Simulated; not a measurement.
# H_F (0) in a 128-atom cell of LiF (Fm-3m), part 2 of 2

Wanted: the geometry of H_F at charge 0 in LiF (Fm-3m), and the states that it brings. We take a cell of 128 host atoms with 1 F taken out and 1 H put in.

Plane-wave PAW DFT, LDA; relaxation and single points of a defect supercell.

So far: The structure; Geometry, LDA; Single point on the relaxed structure.

### Step 3. Single point on the relaxed structure (continued)

Level of this step: plane-wave PAW DFT, LDA; single point of a neutral defect supercell on the structure relaxed with LDA.

From eigenstates.tsv, first k-point; energies on the run's zero. The participation number counts the atoms that a state is spread over, of 128; bands count from 0.

| spin | band | energy (eV) | occupation | participation | largest share on | share |
| --- | --- | --- | --- | --- | --- | --- |
| both | 311 | 1.149 | 2.00 | 34.3 | F10 | 0.08 |
| both | 312 | 1.149 | 2.00 | 32.0 | F10 | 0.08 |
| both | 313 | 1.274 | 2.00 | 66.0 | F104 | 0.02 |
| both | 314 | 1.274 | 2.00 | 65.8 | F104 | 0.02 |
| both | 315 | 1.274 | 2.00 | 65.9 | F104 | 0.02 |
| both | 316 | 3.634 | 2.00 | 2.4 | H52 | 0.64 |
| both | 317 | 11.045 | 0.00 | 123.8 | Li1 | 0.01 |
| both | 318 | 11.844 | 0.00 | 43.3 | H52 | 0.08 |
| both | 319 | 11.844 | 0.00 | 43.5 | H52 | 0.08 |
| both | 320 | 11.844 | 0.00 | 43.4 | H52 | 0.08 |
| both | 321 | 12.087 | 0.00 | 63.5 | F10 | 0.04 |

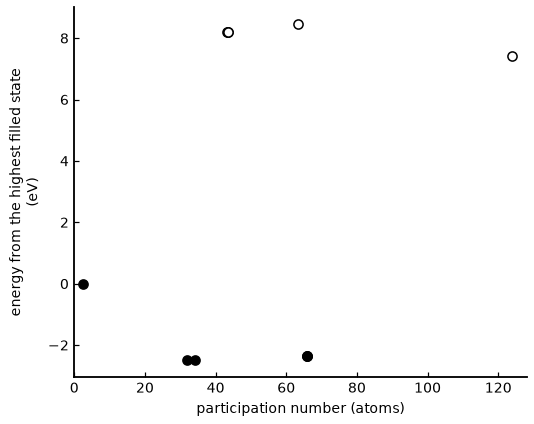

States next to the filling edge at the first k-point: energy against spread. Filled marks are occupied, open marks empty.

Under LDA at the zone centre alone, the highest filled state is spread over 2 of 128 atoms, and the lowest empty one, 7.41 eV above it, is spread over 124 of 128 atoms.

Valence electrons by atom (Löwdin), nearest atoms first, with the excess over far atoms of the same element, which can also hold differences between inequivalent host sites (the log counts sites from 0):

| atom | distance from the centre (Å) | electrons | excess |
| --- | --- | --- | --- |
| H52 | 0.00 | 1.569 | - |
| Li83 | 1.96 | 2.246 | 0.021 |
| Li53 | 1.96 | 2.246 | 0.021 |
| Li85 | 1.96 | 2.246 | 0.021 |
| Li59 | 1.96 | 2.246 | 0.021 |
| Li91 | 1.96 | 2.246 | 0.021 |
| Li61 | 1.97 | 2.246 | 0.021 |
| F44 | 2.76 | 7.712 | 0.002 |

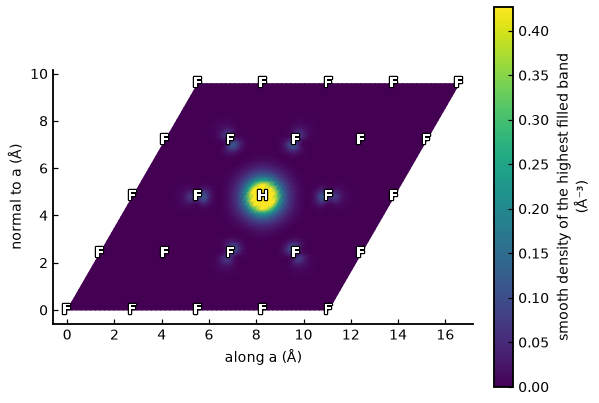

Smooth density of the highest filled band in the ac plane at fractional y = 0.625, through the centre, with atoms of F and H within 0.45 Å of it.

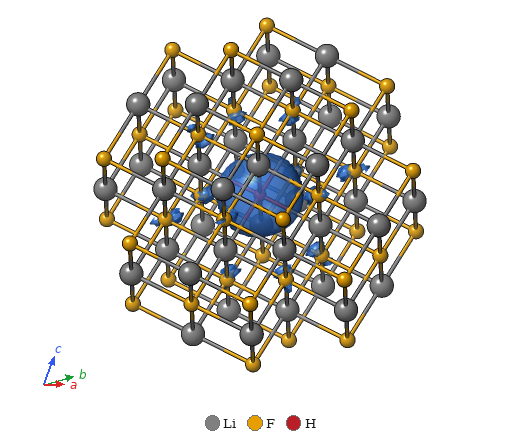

Surface of smooth density of the highest filled band = 0.053 Å⁻³, which holds about 70 % of the integral of its size. Atoms within 5.5 Å of the centre are drawn.

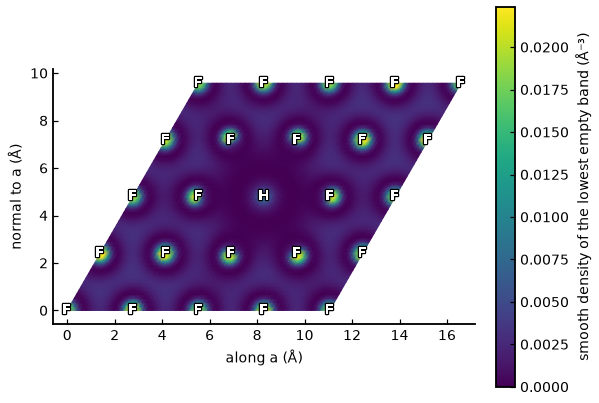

Smooth density of the lowest empty band in the ac plane at fractional y = 0.625, through the centre, with atoms of F and H within 0.45 Å of it.

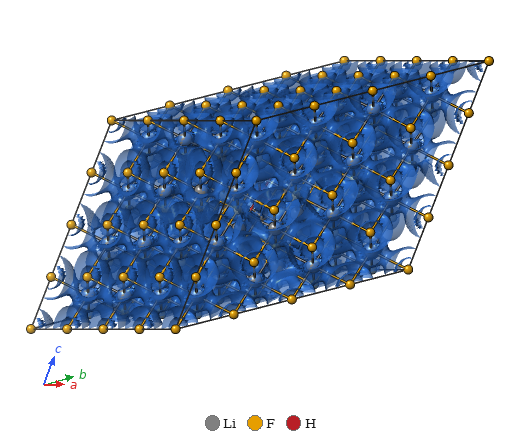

Surface of smooth density of the lowest empty band = 0.0022 Å⁻³, which holds about 70 % of the integral of its size. Bonds to atoms that aren't drawn are left out.

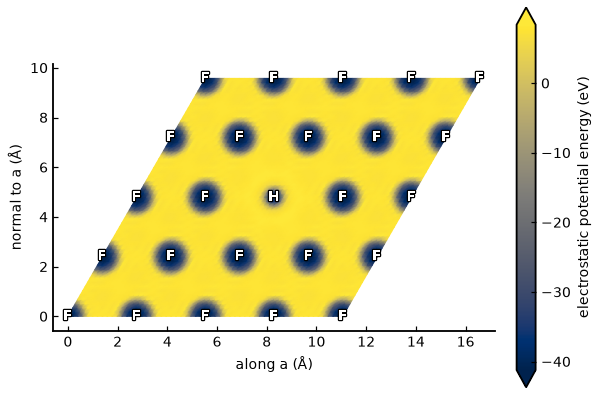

Electrostatic potential energy in the ac plane at fractional y = 0.625, through the centre, with atoms of F and H within 0.45 Å of it. With pseudopotentials it is smooth inside the atoms' cores, unlike the true potential.

From the caveats of place-levels on the LDA run of this state at the zone centre alone, each cut to its opening words:

- charge 0: its only k-point is the zone centre, where a defect's energies can be off by tenths of an eV or more

### Step 4. Outcome

```yaml
charge: 0
total_moment: none, the run has no spin polarisation
energy_gained_in_the_first_finished_relaxation_of_this_state_as_set_up: 0.94 eV, from the randomly displaced start
largest_displacement_from_the_ideal_sites: 0.01 Å
neighbours_of_h52: Li 1.96, Li 1.96, Li 1.96, Li 1.96, Li 1.96, Li 1.96 Å
move_of_h52_off_its_site: 0.00 Å
highest_filled_state_at_the_first_k_point: spread over 2 of 128 atoms
lowest_empty_state_at_the_first_k_point: 7.41 eV above it, spread over 124 of 128 atoms
```

What this shows: At charge 0 the cell relaxes by 0.94 eV from its start (a figure that depends in part on that start) in its first finished relaxation; after the last one (LDA) atoms stand up to 0.01 Å from the ideal sites; at the first k-point the highest filled state is spread over 2 of 128 atoms and the lowest empty one lies 7.41 eV above it. place-levels (LDA) holds charge 0 at 0 μB. The energy fell by 0.942 eV from the randomly displaced start; against the sites as typed, Li59 ends farthest off, by 0.01 Å. Keep in mind: sampling at the zone centre alone can move energies of charged and open-shell states by tenths of an eV or more in cells of this size; LDA makes the gap too small and tends to spread out bound carriers.

Wall times in the study that this comes from, which may hold more runs than are used here:

| run | level | formula | atoms | k-mesh | cutoff | hardware | runs | wall time |
| --- | --- | --- | --- | --- | --- | --- | --- | --- |
| SCF | LDA | LiF | 2 | 12×12×12 | 420 eV | 4 threads of Arm Neoverse V1, shared host | 1 | 0.32 s |
| SCF | LDA | LiF | 128 | 1×1×1 | 420 eV | 4 threads of Arm Neoverse V1, shared host | 2 | 7.8 to 18 s each |
| relaxation of atoms | LDA | Li64HF63 | 128 | 1×1×1 | 420 eV | 4 threads of Arm Neoverse V1, shared host | 1 | 50 s |
| write-host-input (post-processing) | LDA | LiF | 2 | – | – | 4 threads of Arm Neoverse V1, shared host | 2 | 0.29 to 0.33 s each |
| SCF | LDA | LiF | 2 in the unit cell | 1×1×1 | 420 eV | 4 threads of Arm Neoverse V1, shared host | 1 | 18 s |
| SCF | LDA | Li64HF63 | 128 | 1×1×1 | 420 eV | 4 threads of Arm Neoverse V1, shared host | 1 | 22 s |
| SCF and bands | LDA | LiF | 2 | 12×12×12 | 420 eV | 4 threads of Arm Neoverse V1, shared host | 1 | 0.68 s |
| place-levels (post-processing) | LDA | Li64HF63 | 128 | – | – | 4 threads of Arm Neoverse V1, shared host | 1 | 0.13 s |
| phonons of some atoms, from a saved state | LDA | Li64HF63 | 128 | 1×1×1 | 420 eV | 4 threads of Arm Neoverse V1, shared host | 1 | 6.4 min |
| cell relaxation | LDA | LiF | 2 | 12×12×12 | 420 eV | 4 threads of Intel Xeon 6975P-C (Granite Rapids), shared host | 1 | 1.2 s |
| DFPT phonons | PBEsol | LiF | 2 | 10×10×10 | 420 eV | 4 threads of Arm Neoverse V2, shared host | 1 | 2.8 s |
| relaxation of atoms | LDA | F | 2 | 1×1×1 | 420 eV | 1 thread of Arm Neoverse V2, overloaded host | 1 | 37 s |
| relaxation of atoms | LDA | H | 2 | 1×1×1 | 420 eV | 1 thread of Arm Neoverse V2, shared host | 1 | 8.3 s |
| cell relaxation | LDA | Li | 1 | 15×15×15 | 420 eV | 1 thread of Arm Neoverse V2, shared host | 1 | 5.9 s |

Each time is that of one step. Some steps read the files of earlier runs, which need not all be listed here.

[Logs are printed without paths, hosts, clocks, repeated set-up lines and the standing remarks that a program may print on its own settings, such as how far it seeks lower states.]

[Hosts, paths, dates, database ids (printed as entryN), source tags and the programs' standing remarks are cut or masked in the printed files.]

[A defect's name tells the site on which it was built; relaxed atoms can leave that site.]

[For some hosts the program warned that the k-mesh of the response run may be too coarse for force constants and the static dielectric constant; such warnings are not shown here.]
